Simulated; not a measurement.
**Run report: C3H5NO (charge +1), single-point calculation**

- system: C3H5NO, charge +1, multiplicity 6
- method: UHF, mp2/def2-TZVPP

Some settings of this run were made unusual or wrong on purpose. The geometry comes from this level: PBE0-D4/def2-TZVP. Figures and captions count atoms from 1; the log counts them from 0 in places.

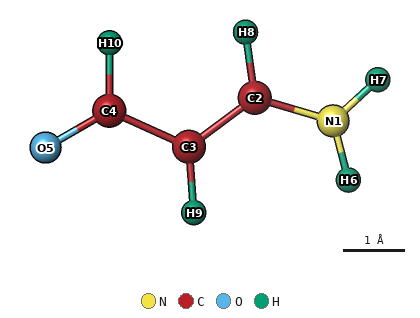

Figure 1. The structure as given in the input (ball-and-stick view, seen on its broad side; atoms are numbered from 1 in the order of the input). Bond lengths as drawn: C–C 1.35 to 1.44 Å, C–H 1.09 to 1.12 Å, C–N 1.35 Å, C–O 1.21 Å and H–N 1.00 Å.

**What the run reported**

| quantity | value |
| --- | --- |
| outcome | converged |
| total energy | −6694.9970 eV |
| mean-field energy | −6674.6979 eV |
| ⟨S²⟩ | 8.797 |
| SCF solution under orbital rotations | stable |
| largest force (length of the vector) | 9.189 eV/Å |
| hardware | 2 threads of Arm Neoverse V2, 23 GiB of memory available, shared host |
| wall time | 29 s (CPU time 55 s) |
| peak memory | 0.95 GiB |

**What went wrong**

A setting was made wrong on purpose: spin. The program still converged, but the numbers can't be taken as results for the intended system.

**Input file**
```yaml
crystal:
  periodic: [false, false, false]
  atoms:
    - {symbol: N, position_ang: [0.635973, -0.358297, 1.708381]}
    - {symbol: C, position_ang: [0.508063, -0.127981, 0.388568]}
    - {symbol: C, position_ang: [-0.633060, 0.121199, -0.287357]}
    - {symbol: C, position_ang: [-0.573257, 0.349209, -1.708155]}
    - {symbol: O, position_ang: [-1.517930, 0.581697, -2.429564]}
    - {symbol: H, position_ang: [-0.166794, -0.371260, 2.310671]}
    - {symbol: H, position_ang: [1.529885, -0.548987, 2.116859]}
    - {symbol: H, position_ang: [1.444283, -0.149551, -0.164648]}
    - {symbol: H, position_ang: [-1.601448, 0.156857, 0.201291]}
    - {symbol: H, position_ang: [0.457285, 0.296015, -2.133044]}
basis:
  gaussian: {orbitals: def2-TZVPP}
total_charge: 1
magnetization: {spin_polarized: true, initial_magnetization: 5}
hamiltonian: {xc: {name: HF}}
correlation: {method: mp2}
output: {forces: true}
```

Launch command:
```bash
dft run in.yaml --threads 2 --pin off --events-out ev --progress --plain --max-ram 4352MiB
```

**The program's output**
```
Functional definition: HF
  name "HF"
  cite "Fock, Z. Phys. 61, 126 (1930) doi:10.1007/BF01340294"
  parent pbe
  exchange = exact_x
  correlation = 0
1360 factors; integrals over basis functions are off by at most 1.0e-3 eV
mean field evaluation 1: about -6665.3120 eV, gradient 3.1e1 eV
mean field evaluation 2: about -6665.3235 eV, gradient 3.1e1 eV
mean field evaluation 4: about -6671.1696 eV, gradient 4.7e0 eV
mean field evaluation 8: about -6671.6201 eV, gradient 3.8e-1 eV
mean field evaluation 16: about -6671.6280 eV, gradient 2.3e-1 eV
mean field evaluation 32: about -6672.9112 eV, gradient 2.9e0 eV
mean field evaluation 64: about -6671.6284 eV, gradient 2.5e-2 eV
mean field -6674.69789236 eV, -245.2906232715 hartree, gradient 2.2e-6 eV, S^2 8.797379; 6 other end points of the search recorded, 0 dependent functions left out
5 core orbitals not correlated: weight in the atoms' cores, before any rotation towards them, 1.000 or more for the frozen orbitals, at most 0.000 for the correlated occupied ones
reference -6674.69789236 eV, -245.2906232715 hartree; 16, 11 occupied and 204, 209 virtual orbitals, 1360 factors
second order -20.29913159 eV of doubles, -0.00000000 eV of singles
the calculation of the forces begins
Total energy: -6694.99702395 eV, -246.0366025982 hartree
Atom 0 at     0.635973    -0.358297     1.708381 Å, force    -0.299287    -0.947067     6.025790 eV/Å
Atom 1 at     0.508063    -0.127981     0.388568 Å, force     7.895439    -0.214513    -4.508717 eV/Å
Atom 2 at    -0.633060     0.121199    -0.287357 Å, force    -9.120757     1.115794    -0.115733 eV/Å
Atom 3 at    -0.573257     0.349209    -1.708155 Å, force     7.290263    -0.971459     0.614204 eV/Å
Atom 4 at    -1.517930     0.581697    -2.429564 Å, force    -4.825948     1.094301    -3.123871 eV/Å
Atom 5 at    -0.166794    -0.371260     2.310671 Å, force    -0.519735    -0.037434     0.620060 eV/Å
Atom 6 at     1.529885    -0.548987     2.116859 Å, force     0.665539    -0.150950     0.397757 eV/Å
Atom 7 at     1.444283    -0.149551    -0.164648 Å, force    -0.220862    -0.047848     0.439958 eV/Å
Atom 8 at    -1.601448     0.156857     0.201291 Å, force     0.252659    -0.020536    -0.069342 eV/Å
Atom 9 at     0.457285     0.296015    -2.133044 Å, force    -1.117310     0.179712    -0.280107 eV/Å
Dipole moment:     0.898439    -0.422903     1.877597 e Å
```
